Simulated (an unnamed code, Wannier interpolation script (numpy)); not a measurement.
# Strain and the Hall conductivities of TiOs, part 2 of 2

How sensitive is the Hall response of TiOs to the lattice?

unnamed code; PBE, plane waves, spinors with spin–orbit coupling; Wannier interpolation.

So far, spin Hall conductivity: step 4 (sums over the zone) -38; step 7 (Berry-phase sums) -33.

## Step 8: SCF on spinors, the unnamed code

Level of this step: PBE plane-wave DFT on spinors with spin-orbit coupling, PAW potentials (unnamed code).

The cell is changed (volume strain +0.060, counted from the unstrained cell), and the chain is run anew.

The cell differs from the one that the last finished run ended in (a 3.110 → 3.140 Å, b 3.110 → 3.140 Å, c 3.110 → 3.140 Å).

input.yaml

```yaml
crystal:
  lattice:
    - [3.14040749, 0.0, 0.0]
    - [0.0, 3.14040749, 0.0]
    - [0.0, 0.0, 3.14040749]
  atoms:
    - { symbol: Ti, position: [0.5, 0.5, 0.5] }
    - { symbol: Os, position: [0.0, 0.0, 0.0] }
kpoints:
  mp_grid: { grid: [7, 7, 7] }
  band_path:
    path:
      - [0.0, 0.0, 0.0]
      - [0.0, 0.5, 0.0]
      - [0.5, 0.5, 0.0]
      - [0.0, 0.0, 0.0]
      - [0.5, 0.5, 0.5]
      - [0.0, 0.5, 0.0]
    npoints: 15
scf:
  occupations: { method: fermi_dirac, width: 0.05 }
  n_extra_bands: 26
  max_iter: 120
hamiltonian:
  xc: pbe
magnetization:
  noncollinear: true
  spin_orbit: true
output:
  write_bands: true
  eigenvalues: true
checkpoint:
  write: ck
```

Started as:

```console
dft run input.yaml --threads 4 --pin off --max-ram 9216MiB --backend cpu --events-out ev --progress --plain --runs-dir out
```

Numbers of over 12 decimals in the logs are rounded to 6 here.

Log:

```text
[...]
Crystal: 2 atoms, lattice volume = 30.971 Å³
Basis set: ecut = 420 eV, 619 PW (Γ)
Bands: 54, of which v1, the nominal top of the filled ones, is band 28 counted from 1 (27 counted from 0)
Symmetry: 48 space group operations + 48 with time reversal
[...]
k-points: 20 of 343
Projection manifold: j_resolved (fully-relativistic pseudo-atomic orbitals)
[...]
k-point 0: bands = [... 24 lower, 17.6076, 17.6076, 18.0852, 18.0852, 20.7627, 20.7627, 20.7627, 20.7627, ... 22 higher]
  k-point 1: bands = [... 24 lower, 17.6553, 17.6553, 18.1202, 18.1202, 20.3785, 20.3785, 20.8780, 20.8780, ... 22 higher]
  k-point 2: bands = [... 24 lower, 17.6487, 17.6487, 18.4120, 18.4120, 19.4406, 19.4406, 20.3006, 20.3006, ... 22 higher]
  k-point 19: bands = [... 24 lower, 17.4895, 17.4895, 17.6168, 17.6168, 20.2987, 20.2987, 20.3586, 20.3586, ... 22 higher]
[key lines of the parts left out:]
SCF converged after 8 iterations
Magnetization: |M| = 0.0000 μB,  M = (+0.0000, +0.0000, +0.0000) μB
Free energy (F): -13914.916207 eV
Fermi energy:    19.049544 eV
```

The job ended after 2.8 s (4 threads of Intel Xeon 6975P-C (Granite Rapids), shared host; peak memory 0.55 GiB; 10 s of CPU time).

Numbers from this step:

```
Fermi energy : 19.05 eV
```

The run, held to time reversal, converged; its Fermi energy lies at 19.05 eV on this program's zero.

## Step 9: The Wannier set

The Wannier step is made anew for this run.

Trial orbitals: Ti 4s, Ti 4p, Ti 3d, Os 6s, Os 6p and Os 5d (36 spinor functions). The windows are counted from the Fermi energy of the run before: outer to 40.0 eV above it, frozen to 3.0 eV.

input.yaml, the sections that differ from step 8:

```yaml
kpoints:
  mp_grid: { grid: [7, 7, 7] }
checkpoint:
  read: ck
output:
  wannier:
    kmesh: [5, 5, 5]
    projections:
      - { species: Ti, l: s, shell: 4 }
      - { species: Ti, l: p, shell: 4 }
      - { species: Ti, l: d, shell: 3 }
      - { species: Os, l: s, shell: 6 }
      - { species: Os, l: p, shell: 6 }
      - { species: Os, l: d, shell: 5 }
    seedname: w
    disentanglement: { window: [10.63, 59.09], frozen_window: [10.63, 22.05] }
# crystal, scf, hamiltonian, magnetization: as in step 8
```

Log:

```text
[...]
Crystal: 2 atoms, lattice volume = 30.971 Å³
Basis set: ecut = 420 eV, 619 PW (Γ)
Bands: 54, of which v1, the nominal top of the filled ones, is band 28 counted from 1 (27 counted from 0)
Symmetry: 48 space group operations + 48 with time reversal
[...]
k-points: 20 of 343
Projection manifold: j_resolved (fully-relativistic pseudo-atomic orbitals)
[...]
k-point 0: bands = [... 24 lower, 17.6076, 17.6076, 18.0852, 18.0852, 20.7627, 20.7627, 20.7627, 20.7627, ... 22 higher]
  k-point 1: bands = [... 24 lower, 17.6553, 17.6553, 18.1202, 18.1202, 20.3785, 20.3785, 20.8780, 20.8780, ... 22 higher]
  k-point 2: bands = [... 24 lower, 17.6487, 17.6487, 18.4120, 18.4120, 19.4406, 19.4406, 20.3006, 20.3006, ... 22 higher]
  k-point 19: bands = [... 24 lower, 17.4895, 17.4895, 17.6168, 17.6168, 20.2987, 20.2987, 20.3586, 20.3586, ... 22 higher]
[key lines of the parts left out:]
SCF converged after 3 iterations
Magnetization: |M| = 0.0000 μB,  M = (+0.0000, +0.0000, +0.0000) μB
Free energy (F): -13914.916207 eV
Fermi energy:    19.049543 eV
```

The job ended after 5.6 s (4 threads; peak memory 0.76 GiB).

The run warns that some states missed the solver's threshold; the test on the path below shows whether that reached the model.

The run wrote the overlaps, projections and energies for the next step.

## Step 10: Sums over the zone

The script again builds its own model from the overlaps and sums it.

berry.in

```
seed = w
model = projections
fermi_energy = 19.04954
temperature = 300
threads = 4
electrons = 12
meshes = 25 25 25  55 55 55  80 80 80
reduce_mesh = true
outer_window = 10.63 58.37
frozen_window = 10.63 22.05
subspace_iterations = 15
spread_steps = 150
start = atomic
broadening = 0.1
bands_file = bands.tsv
path = 0 0 0  0 0.5 0  0.5 0.5 0  0 0 0  0.5 0.5 0.5  0 0.5 0
check_window = 1.5
```

Started as:

```console
python berry.py berry.in
```

Log:

```text
Wannier interpolation of Berry-phase quantities

 bands 84, functions 36, k-points 125 (5 5 5), neighbours 6
 states in the outer window: 64 to 66; frozen: 16 to 22
 subspace: Omega_I = 30.3951 A^2 after 15 iterations; least singular value of the projections 5.85e-02; spread descent 150 steps; share on the trial orbitals 0.9886
 total spread 36.9584 A^2
   n      centre (A)                     spread (A^2)
   1    1.5699    2.3170    1.5701     1.1533
   2    1.5714    0.8233    1.5704     1.1527
   3    1.5702    1.5704    2.3171     1.1523
   4    1.5703    1.5701    0.8233     1.1520
   5    2.3170    1.5706    1.5702     1.1525
   6    0.8234    1.5689    1.5702     1.1525
[...]
sums are averaged over 96 operations of the point group (48 with time reversal)
 Fermi level of the model for 12 electrons at 300 K: 19.0272 eV (-22 meV from the typed one)

 bands on the path within 1.5 eV of the Fermi level: miss against the run's own, r.m.s. 16.0 meV, largest 139 meV (962 levels)
 model ready after 25 s

 anomalous Hall conductivity at the Fermi level (S/cm)
   mesh            T = 0: yz          zx          xy    |  T: yz          zx          xy       seconds   points summed
   25   25   25          0.0         0.0         0.0  |         0.0         0.0         0.0      11.4     15625
   55   55   55          0.0         0.0         0.0  |         0.0         0.0         0.0       6.0      7000
   80   80   80          0.0         0.0         0.0  |         0.0         0.0         0.0      13.3     20625
 mesh 25 25 25: spin Hall z:xy x:yz y:zx     -28.5     -28.5     -28.5; orbital    3837.8    3837.8    3837.8; Nernst   0.000   0.000   0.000
 mesh 55 55 55: spin Hall z:xy x:yz y:zx     -28.1     -28.1     -28.1; orbital    3843.6    3843.6    3843.6; Nernst   0.000   0.000   0.000
 mesh 80 80 80: spin Hall z:xy x:yz y:zx     -27.7     -27.7     -27.7; orbital    3844.0    3844.0    3844.0; Nernst   0.000   0.000   0.000
 largest part removed by the averaging on the shifted mesh 25 25 25 (noise of model and mesh): ahc 1, shc 3, ohc 6

 at the Fermi level, T = 300 K: states below 12.000, density of states 0.384 /eV a cell
[...]
plasma energies xx yy zz (eV):    3.753    3.753    3.753
[...]
spin Hall conductivity ((hbar/e) S/cm); rows current, columns field
   x         0.0        0.0        0.0
             0.0        0.0      -27.7
             0.0       27.7        0.0
   y         0.0        0.0       27.7
             0.0        0.0        0.0
           -27.7        0.0        0.0
   z         0.0      -27.7        0.0
            27.7        0.0        0.0
             0.0        0.0        0.0
 orbital (atom-centred) Hall conductivity ((hbar/e) S/cm); rows current, columns field
   x         0.0        0.0        0.0
             0.0        0.0     3844.0
             0.0    -3844.0        0.0
   y         0.0        0.0    -3844.0
             0.0        0.0        0.0
          3844.0        0.0        0.0
   z         0.0     3844.0        0.0
         -3844.0        0.0        0.0
             0.0        0.0        0.0
[...]
done after 56 s
```

Elapsed: 56 s, on 4 threads; peak memory 0.57 GiB.

Counting electrons on the dense mesh moves the Fermi energy by -22 meV from the typed one; the mesh and smearing of the self-consistent run and the miss of the model all enter. All sums of the script use the moved value.

The model follows the run's bands within 1.5 eV of the Fermi energy to 16 meV r.m.s. and 139 meV at worst, inside the 50 and 400 meV that were set as limits.

On the meshes from coarse to fine the spin Hall component z:xy at 300 K reads -28, -28 and -28 (hbar/e) S/cm. The value is small.

## Step 11: Side by side

```tsv
run	spin Hall conductivity ((hbar/e) S/cm)	miss along the path near the Fermi energy, r.m.s. (eV)	core-minutes
unstrained	-38	0.0269	4.0
volume strain +0.030	-33	0.0141	4.5
volume strain +0.060	-28	0.0160	4.3
```

The runs together, line z:xy. Table of spin Hall conductivity, z:xy by shift of the Fermi energy, zero at the neutral filling; values in (hbar/e) S/cm:

```tsv
shift of the Fermi energy (eV)	unstrained	volume strain +0.030	volume strain +0.060
-1.50	702	995	1047
-1.25	116	167	255
-1.00	-6.5	-25.5	-2.6
-0.75	23.4	-2.7	-0.8
-0.50	98	64	55.6
-0.25	8.3	24.9	36.6
0.00	-38.5	-32.8	-27.7
0.25	-48.9	-37.6	-31.8
0.50	-6	6.5	14.7
0.75	68.5	19.2	63.5
1.00	264	318	351
1.25	312	394	384
1.50	171	211	401
```

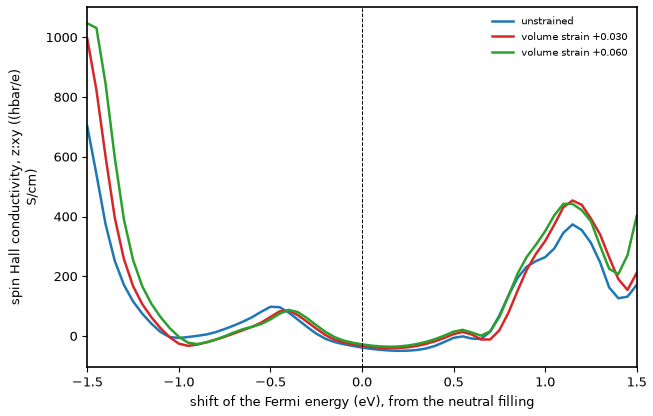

Spin Hall conductivity, z:xy, plotted against shift of the Fermi energy.

The three components z:xy, x:yz and y:zx, in (ħ/e) S/cm:

```tsv
run	z:xy	x:yz	y:zx
unstrained	-38	-38	-38
volume strain +0.030	-33	-33	-33
volume strain +0.060	-28	-28	-28
```

## Step 12: Results

| Item | Value |
| --- | --- |
| spin Hall conductivity z:xy, unstrained | -38 (hbar/e) S/cm |
| spin Hall conductivity z:xy, volume strain +0.030 | -33 (hbar/e) S/cm |
| spin Hall conductivity z:xy, volume strain +0.060 | -28 (hbar/e) S/cm |

In words: The three components, equal by symmetry, span -38 to -28 (ħ/e) S/cm over the 3 runs whose values stand. Atoms moved with the cell and were not relaxed. The key l_leaves_out is set in some of the runs alone, so the orbital Hall values in their logs rest on different operators. Some of the Wannier steps also ran the program's own minimisation, which adds to their cost and isn't used in the sums. Only the intrinsic part is computed; wherever there are carriers, scattering adds side-jump and skew parts of either sign.

[Logs and program files are shortened in this print: banners, set-up blocks, solver, clock and traceback lines can be left out without a mark of their own.]

[Logs are printed without paths, hosts, clocks, repeated set-up lines and the standing remarks that a program may print on its own settings, such as how far it seeks lower states.]

[Hosts, paths, dates, database ids (printed as entryN), source tags and the programs' standing remarks are cut or masked in the printed files.]

[Where a cell is said to come from a database of computed structures, the database is the Materials Project.]

[Lattice constants of own cells that a recipe calls measured were typed without a cited source.]
